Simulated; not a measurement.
# Bands of GaPt₃ along high-symmetry lines

GaPt₃ in the cubic space group Pm3̄m, a = 3.910 Å. The plot shows bands computed with LDA (a plane-wave cutoff of 420 eV and 10 × 10 × 10 k-points). Dots are the computed points. Zero is the Fermi level.

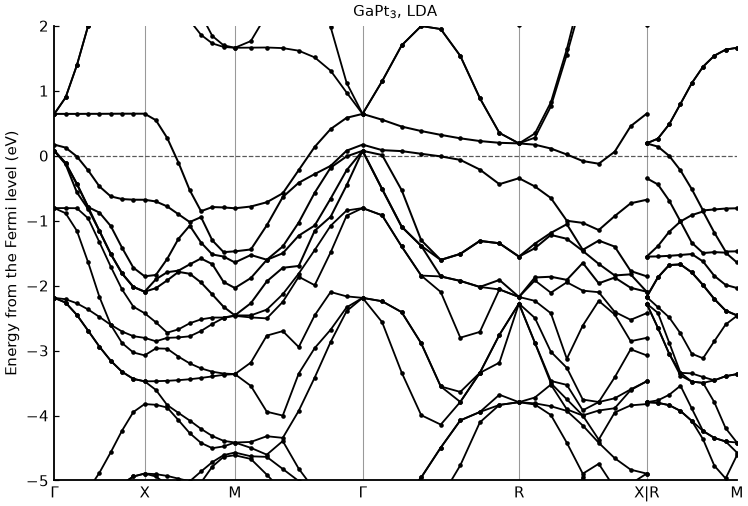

There is no gap: five bands pass through the Fermi level on the path. The lowest of them runs from −2.46 eV at M to 0.07 eV at Γ. Another, higher up, runs from −2.09 eV at X to 0.07 eV at Γ. Spin–orbit coupling is left out; with Pt in the crystal it would split and shift some of these bands, gaps included. Whether GaPt₃ takes this structure at room conditions isn't tested here.

The run (SCF, states at listed k-points, bands and DOS, LDA, GaPt3, 4 atoms, k-mesh 10×10×10, cutoff 420 eV, dense mesh 12×12×12) took 15 s on 2 threads of Arm Neoverse V1, shared host.
